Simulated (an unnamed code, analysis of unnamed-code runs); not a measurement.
# O_i (8-fold void) in MgO (Fm-3m), charge −2, part 2 of 2

How does the lattice of MgO (Fm-3m) respond to O_i (8-fold void) at charge −2, and which states lie at the filling edge? The model is a cell of 54 host atoms with 1 O put in.

unnamed code; plane-wave PAW DFT, PBEsol; relaxation and single points of a defect supercell at fixed charge in a uniform background.

So far: Set-up; Relaxation, PBEsol.

## 2. Relaxation, PBEsol (continued)

Level of this step: plane-wave PAW DFT, PBEsol; relaxation of all atoms of a defect supercell at fixed charge in a uniform background; PAW set soft_1 (unnamed code).

Relaxation path:

```
step  energy less that of the first step (eV)  largest force component (eV/Å)
   1                                   0.0000                          5.6999
   2                                  -4.7134                          2.7957
   3                                  -6.3400                          1.7551
   4                                  -6.8045                          0.7018
   5                                  -6.9692                          0.3307
   6                                  -6.9786                          0.4858
   7                                  -7.0226                          0.0474
   8                                  -7.0239                          0.0145
   9                                  -7.0241                          0.0014
```

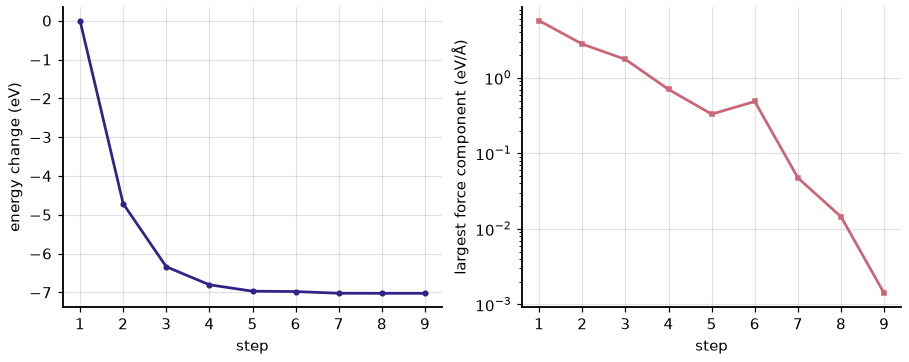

Energy and largest force along the relaxation.

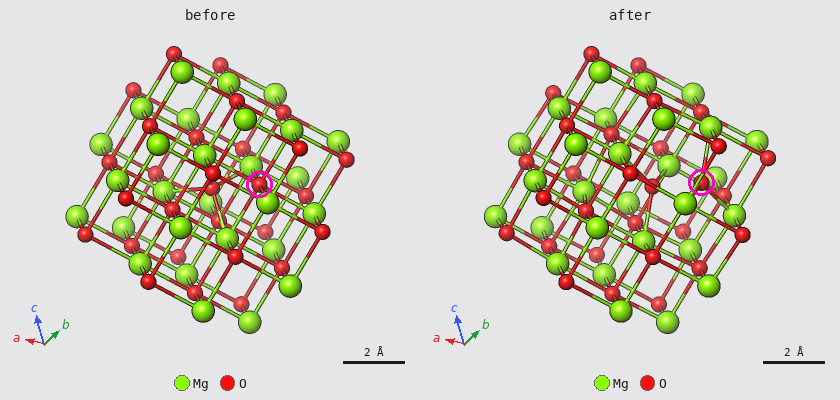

Before and after: the atoms that start within 5 Å of the centre. O12, which moves most, is ringed if it is among them.

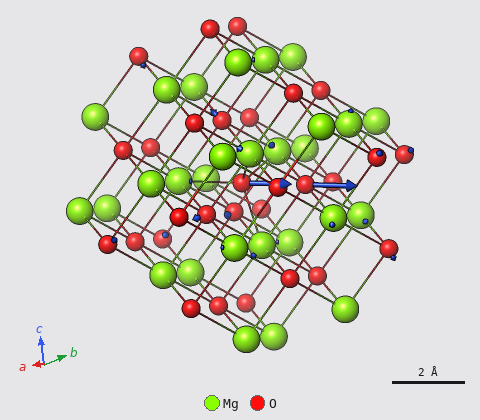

Displacements in the relaxation from the typed sites near the centre, exaggerated, the mean shift taken out; the longest in the cell stands for 0.90 Å.

The atoms that moved most (Å, from the sites as typed, ahead of the random displacement, the mean shift of all atoms taken out):

```
atom      dx      dy      dz  length
 O12   0.517  -0.518   0.518   0.896
 O55   0.489  -0.488   0.488   0.846
  O2   0.017   0.119  -0.119   0.169
  O6  -0.118  -0.017  -0.119   0.168
 O24  -0.118   0.119   0.017   0.168
 Mg7  -0.005   0.005  -0.125   0.125
Mg25  -0.005   0.125  -0.005   0.125
Mg29  -0.125   0.005  -0.005   0.125
```

The largest force component ends at 0.0014 eV/Å, within the tolerance of 0.01 eV/Å. The energy fell by 7.02 eV, counted from the randomly displaced start.

Neighbours of O55 at the end:

```
atom  distance (Å)
Mg25         1.846
 Mg7         1.846
Mg29         1.846
 O12         1.875
  O2         2.419
 O24         2.420
  O6         2.420
Mg19         2.607
```

## 3. Single point on the relaxed structure

Defect states can disperse in a cell of this size, so the energy is taken again at a 2×2×2 shifted mesh, on the relaxed structure. This run also reports how far each state near the gap is spread, and the spin density at the nuclei.

The sampling is now a 2×2×2 shifted mesh.

Input file qm2_M2.point/input.yaml:

```yaml
crystal:
  checkpoint: "../qm2_M2.relax_smeared.run"
  host: checkpoint
total_charge: -2
basis:
  ecutwfc: 420
  xc_grid: 2
hamiltonian:
  xc: pbesol
  pseudopotentials: { kind: paw, paw: { folder: soft_1 }, xc_functional: pbe }
kpoints:
  mp_grid: { grid: [2, 2, 2], shift: [0.5, 0.5, 0.5] }
magnetization:
  spin_polarized: true
  initial_magnetization: 2
  spin_locking: { lock_magnetization: hard }
scf:
  occupations: { method: fermi_dirac, width: 0.01 }
  max_iter: 80
output:
  forces: true
  eigenvalues: true
  charged_corrections:
    epsilon: 3.24
    static_epsilon: 10.37
    defect_position: [0.25, 0.25, 0.916667]
  eigenstates: { localisation: true }
  populations: true
  efg: {}
  band_densities: [{ bands: [v1, v1] }, { bands: [c1, c1] }]
  write_density: true
  write_potential: true
  volumetric_format: npy
  elf: true
checkpoint:
  read: "../qm2_M2.relax_smeared.run"
  write: "../qm2_M2.point.run"
  compress: false
  write_wavefunctions: false
  write_every: 100000
```

On the command line:

```
$ dft run input.yaml --threads 4 --pin off --max-ram 7536MiB --backend cpu --events-out ev --progress --plain --runs-dir out
```

Numbers of over 12 decimals in the logs are rounded to 6 here.

The log of the run:

```text
[...]
Warning: the atoms were moved onto the symmetric positions of the space group found under crystal.symmetry.tolerance 1.0e-5 (fractional; [...]
Warning: crystal.symmetry: narrowed to the stabiliser of the k-point mesh — unitary ops 2 → 1; [...]
Warning: checkpoint.read: the run can stay near the saved state's solution: 5 site(s) moved relative to the saved geometry (max |Δs| = 1.293e-6 fractional); [...]
crystal.checkpoint: the structure is that of <dir>, a `relax` run, at its step 9: its result, under pbesol at a charge of -2 e; 55 atoms read, 0 with a starting moment; crystal.structure_sha256 for this input is
[...]
Crystal: 55 atoms, lattice volume = 505.423 Å³
Basis set: ecut = 420 eV, 9841 PW (Γ), exchange–correlation on 120×120×120 points (8 copies of the dense FFT grid, shifted against one another)
Bands: 276, of which v1, the nominal top of the filled ones, is band 220 counted from 1 (219 counted from 0)
Symmetry: 1 space group operations
k-points: 4 of 8 (time reversal used)
[...]
Starting moments: Σ|m| = 2 μB on 55 of 55 sites; this step starts from the density that it was given
[...]
SCF iter   8: F=-67378.381096 eV  HF=-67378.381096 eV  |F-HF|=5.88e-9  |Δ(HF+E_count)|=   3.12e-8  Δρ=9.72e-7 (↑7.27e-7 ↓9.72e-7)  dr2=1.09e-8  dr2_m=3.29e-10  M=2.000 μB ∫|m|=2.048 μB  ethr=2.27e-11  ⟨swp⟩=7.0  Hψ=11264  notcnv=0
SCF 1 converged in 8 iterations: F = -67378.381096 eV  dr2 = 1.09e-8
[...]
SCF converged after 8 iterations
[...]
Magnetization: 2.0000 μB (221.0000 up, 219.0000 down)
Absolute magnetization: 2.0481 μB (∫|ρ↑−ρ↓|, with the PAW one-centre terms)
[...]
Per-site moments (μB) at R_I (Å): [(0.00382259, 0.826678), (0.023542, 0.826629), (0.00408685, 0.826629), [... 52 left out ...]
Free energy (F): -67378.381096 eV
[...]
Internal energy: -67378.381096 eV  (E = F + TS)
E sigma→0 (E₀):  -67378.381096 eV
Fermi energy:    13.117074 (↑ 14.347915, ↓ 10.824964) eV
[...]
--- Forces (eV/Å), atoms counted from 1 ---
  atom   1  Mg     0.01974800    -0.00001952    -0.02040851
  atom   2  O     -0.00158868    -0.02815375     0.02778061
  [... 3 atoms left out ...]
  atom   6  O      0.02260660    -0.00622225     0.02278838
  atom   7  Mg     0.01205586     0.00160044     0.00011386
  [... 3 atoms left out ...]
  atom  11  Mg     0.01466396    -0.02507843     0.01455780
  atom  12  O     -0.07009326     0.07750396    -0.07171321
  [... 6 atoms left out ...]
  atom  19  Mg    -0.00764264     0.01851417    -0.00788371
  [... 4 atoms left out ...]
  atom  24  O      0.02686106    -0.02741535    -0.00180659
  atom  25  Mg    -0.00104475     0.00162466    -0.00128476
  [... 3 atoms left out ...]
  atom  29  Mg    -0.00044421     0.00124437     0.01216938
  [... 25 atoms left out ...]
  atom  55  O      0.07063080    -0.07696439     0.07100483
  max |Σ_I F_I| component: 3.55e-5 eV/Å
--- PAW observables at the nuclei: V_zz in 10²¹ V/m², potentials from the cell's mean, atoms counted from 1 ---
  [... 2 lines on atoms farther from the defect left out ...]
  atom   2  O  V_zz =    -3.910080   η = 0.1804   by run symmetry: allowed
            electrostatic potential = -624.475339 V   contact ρ = 2145.713965 e/Å³   contact ρ_s (e/Å³): all electrons +0.620373, valence +0.642939
  [... 6 lines on atoms farther from the defect left out ...]
  atom   6  O  V_zz =    -3.837640   η = 0.1609   by run symmetry: allowed
[...]
atom   7  Mg V_zz =    -3.302087   η = 0.0397   by run symmetry: allowed
[...]
atom  11  Mg V_zz =    -0.367323   η = 0.3395   by run symmetry: allowed
[...]
atom  12  O  V_zz =    +9.879970   η = 0.0078   by run symmetry: allowed
[...]
atom  19  Mg V_zz =    +0.337316   η = 0.0780   by run symmetry: allowed
[...]
atom  24  O  V_zz =    -3.906201   η = 0.1801   by run symmetry: allowed
[...]
atom  25  Mg V_zz =    -3.288073   η = 0.0478   by run symmetry: allowed
[...]
atom  29  Mg V_zz =    -3.299368   η = 0.0401   by run symmetry: allowed
[...]
atom  55  O  V_zz =   +10.003149   η = 0.0076   by run symmetry: allowed
[...]
--- Charged-cell corrections in eV (Makov–Payne, q = -2.000 e, ε = 3.240 of the electrons, 10.370 with the ions) ---
[...]
E_corr1          = +3.222983  (monopole, q²α_M/2εL)
  F Makov-Payne    = n/a  (the rows are of the electrons' constant alone; dft place-levels tells what screens the charge)
[...]
--- Band table (eV; the first three rows and the last of 8) ---
[...]
[... further k-points left out ...]
--- Löwdin populations: 55 sites ---
  site symbol       q [e]    m [muB]
     0     Mg      8.4886     0.0165
     1      O      7.3935     0.0274
  [... 3 atoms left out ...]
     5      O      7.3936     0.0275
     6     Mg      8.4784     0.0134
  [... 3 atoms left out ...]
    10     Mg      8.4958     0.0209
    11      O      7.1430     0.4671
  [... 6 atoms left out ...]
    18     Mg      8.4903     0.0151
  [... 4 atoms left out ...]
    23      O      7.3936     0.0273
    24     Mg      8.4783     0.0134
  [... 3 atoms left out ...]
    28     Mg      8.4784     0.0134
  [... 25 atoms left out ...]
    54      O      7.1428     0.4676
  spilling = 0.009462 (of n_electrons = 440.000000)
--- Band densities, each state counted as filled ---
  window                                       electrons  max residual (eV)  cut levels
  bands: [v1, v1]                    1.000000 + 1.000000             3.0e-4           0
  bands: [c1, c1]                    1.000000 + 1.000000             1.6e-4           0
```

Wall time 78 s (4 threads of Arm Neoverse V2, shared host); peak memory 2.9 GiB; 5.1 min of CPU time.

Under PBEsol at a 2×2×2 shifted mesh the largest force component on this structure is 0.08 eV/Å.

States next to the filling edge at the first k-point, on the run's own zero (eigenstates.tsv). The participation number counts the atoms that a state is spread over, of 55; bands count from 0.

```
spin  band  energy (eV)  occupation  participation  largest share on  share
down   213        7.866        1.00           26.9               O40   0.06
down   214        8.047        1.00           16.8               O12   0.12
down   215        8.352        1.00           10.4               O12   0.16
down   216        8.617        1.00            8.0               O16   0.16
down   217        8.908        1.00            4.2               O55   0.35
down   218        9.149        1.00            4.9               O55   0.28
down   219       12.310        0.00            3.1               O12   0.40
down   220       13.187        0.00           52.9               O26   0.02
down   221       15.040        0.00           52.1               O26   0.03
down   222       15.658        0.00           46.7               O28   0.04
down   223       15.687        0.00           45.8               O20   0.05
  up   215        8.182        1.00           12.3               O12   0.13
  up   216        8.485        1.00            7.8               O16   0.17
  up   217        8.617        1.00            4.6               O55   0.35
  up   218        8.893        1.00            5.3               O55   0.26
  up   219       10.982        1.00            3.2               O55   0.39
  up   220       13.104        1.00           52.7               O26   0.03
  up   221       14.961        0.00           52.0               O26   0.03
  up   222       15.573        0.00           46.4               O28   0.04
  up   223       15.601        0.00           45.8               O52   0.05
  up   224       15.670        0.00           50.1                O8   0.03
  up   225       15.746        0.00           48.3               O28   0.04
```

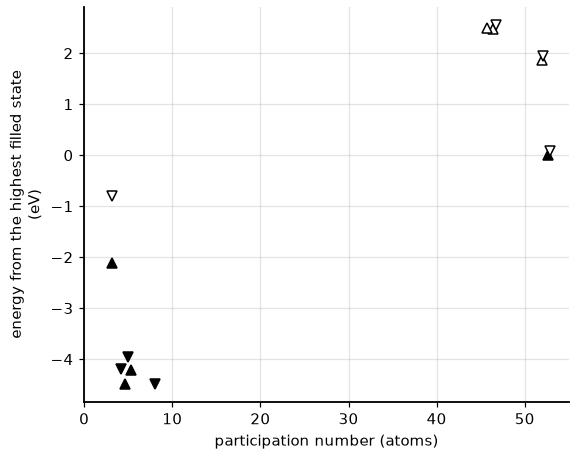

States next to the filling edge at the first k-point: energy against spread. Filled marks are occupied, open marks empty; triangles up and down are the spins.

Under PBEsol at the first k-point of a 2×2×2 shifted mesh, the highest filled state is spin up, spread over 53 of 55 atoms, and the lowest empty one, 0.79 eV below it, is spin down, spread over 3 of 55 atoms.

Valence electrons by atom (Löwdin), nearest atoms first, with the excess over far atoms of the same element, which can also hold differences between inequivalent host sites (the log counts sites from 0):

```
atom  distance from the centre (Å)  electrons  excess
 O55                          0.85      7.143  -0.253
Mg19                          1.76      8.490  -0.006
 Mg7                          1.89      8.478  -0.017
Mg29                          1.90      8.478  -0.017
Mg25                          1.90      8.478  -0.017
  O6                          1.97      7.394  -0.002
  O2                          1.97      7.394  -0.002
 O24                          1.98      7.394  -0.002
```

The largest moments in the atoms' spheres: O55 0.40, O12 0.40, O6 0.02, O18 0.02, O2 0.02, O24 0.02 μB.

Isotropic hyperfine couplings from the contact spin densities (Fermi contact term with core polarisation, no dipolar part), the largest:

```
atom  isotope  distance from the centre (Å)  contact spin density (e/Å³)  A (MHz)
 O12      17O                          2.72                         1.26    -56.8
 O55      17O                          0.85                         1.25    -55.9
 O26      17O                          5.46                         1.15    -51.9
 O46      17O                          5.46                         1.15    -51.8
 O50      17O                          5.47                         1.00    -45.1
 O34      17O                          5.47                         1.00    -45.1
 O52      17O                          5.47                         1.00    -45.1
 O38      17O                          3.52                         1.00    -45.0
 O22      17O                          3.53                         1.00    -45.0
 O20      17O                          3.53                         1.00    -45.0
```

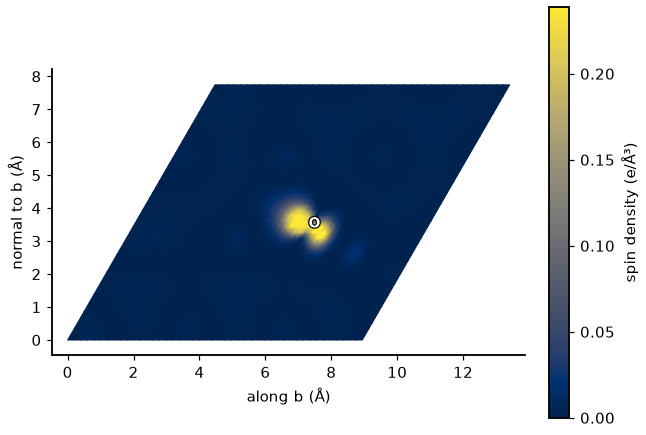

Spin density in the bc plane at fractional x = 0.250, through the centre, with atoms of O within 0.45 Å of it.

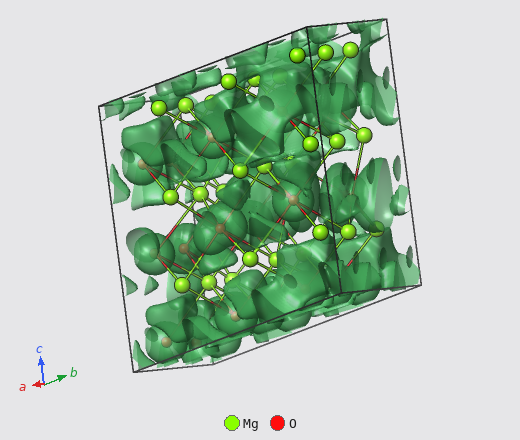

Surface of spin density = 0.0031 e/Å³, which holds about 70 % of the integral of its size. Bonds to atoms that aren't drawn are left out.

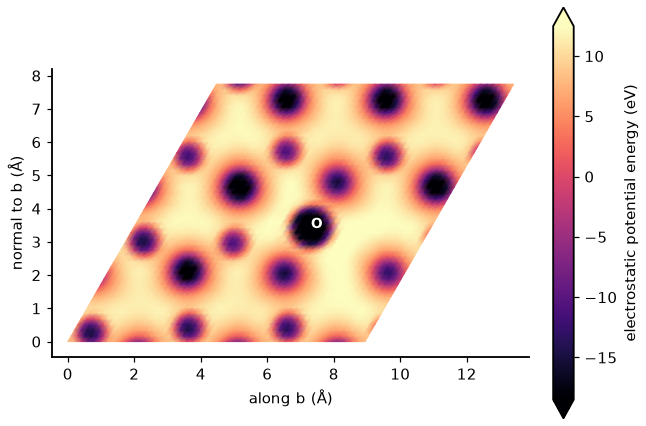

Electrostatic potential energy in the bc plane at fractional x = 0.250, through the centre, with atoms of O within 0.45 Å of it. With pseudopotentials it is smooth inside the atoms' cores, unlike the true potential.

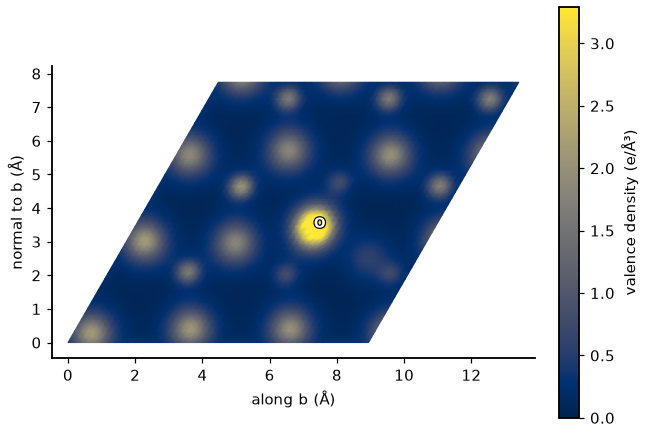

Valence density in the bc plane at fractional x = 0.250, through the centre, with atoms of O within 0.45 Å of it. It is the smooth field of the valence electrons, not physical close to the nuclei.

From the caveats of place-levels on the PBEsol run of this state at a 2×2×2 shifted mesh, each cut to its opening words:

- charge −2 (2 μB): it parts from the run at its places by a charge that spreads by about 2.3 Å along one vector (1.3 Å or more is wide), by its potential at epsilon 3.24, taken [...]
- charge −2 (2 μB): its alignment with the host at atomic sites is doubtful: a part of the defect, O at [0.1268, 0.6228, 0.7919], stands 2.72 Å off the defect's place or the [...]
- charge −2 (2 μB): its alignment with the host at atomic sites is doubtful: the mean over the far sites moves by +0.1796 eV from their farther parts to their nearer, more than [...]
- charge −2 (2 μB): its displacements don't fall off away from the defect: farther atoms stand 0.039 Å off the host's places
- charge −2 (2 μB): its moments are held at its close (magnetization.spin_locking), by a field of 0.914 eV a Bohr magneton, and its energy and levels are of the state that this [...]

## 4. Results

```
charge                                                                 : −2
total moment                                                           : 2.00 μB, locked in the input
energy over the lowest state of this charge, uncorrected               : 2.55 eV
energy gained in the first finished relaxation of this state as set up : 7.02 eV, from the start as set up
largest displacement from the places given at the start                : 0.90 Å
neighbours of O55                                                      : Mg 1.85, Mg 1.85, Mg 1.85, O 1.88, O 2.42, O 2.42, O 2.42 Å
highest filled state at the first k-point                              : spin up, spread over 53 of 55 atoms
lowest empty state at the first k-point                                : 0.79 eV below it, spin down, spread over 3 of 55 atoms
largest moment in an atom's sphere                                     : 0.40 μB on O55; 1 other comes within a tenth of that
largest contact hyperfine coupling                                     : -57 MHz (17O, O12)
```

**Reading.** At charge −2 the cell relaxes by 7.02 eV from its start (a figure that depends in part on that start) in its first finished relaxation; after the last one (PBEsol) atoms stand up to 0.90 Å from the places given at the start; at the first k-point the highest filled state is spread over 53 of 55 atoms and the lowest empty one lies 0.79 eV below it. place-levels (PBEsol) holds charge −2 at 0 μB (lowest) and 2 μB (2.19 eV over the lowest). Another run of this charge, with another spin or start, lies 2.55 eV lower under PBEsol at a 2×2×2 shifted mesh, so this is not the ground state. The energy fell by 7.024 eV from the randomly displaced start; against the sites as typed, O12 ends farthest off, by 0.90 Å, once the mean shift is taken out. O55 ends 0.85 Å from where it was put, so the defect's name tells the start alone. Limits: the images are only 8.9 Å apart; PBEsol makes the gap too small and tends to spread out bound carriers.

[Logs are printed without paths, hosts, clocks, repeated set-up lines and the standing remarks that a program may print on its own settings, such as how far it seeks lower states.]

[Hosts, paths, dates, database ids (printed as entryN), source tags and the programs' standing remarks are cut or masked in the printed files.]

[A defect's name tells the site on which it was built; relaxed atoms can leave that site.]

[For some hosts the program warned that the k-mesh of the response run may be too coarse for force constants and the static dielectric constant; such warnings are not shown here.]
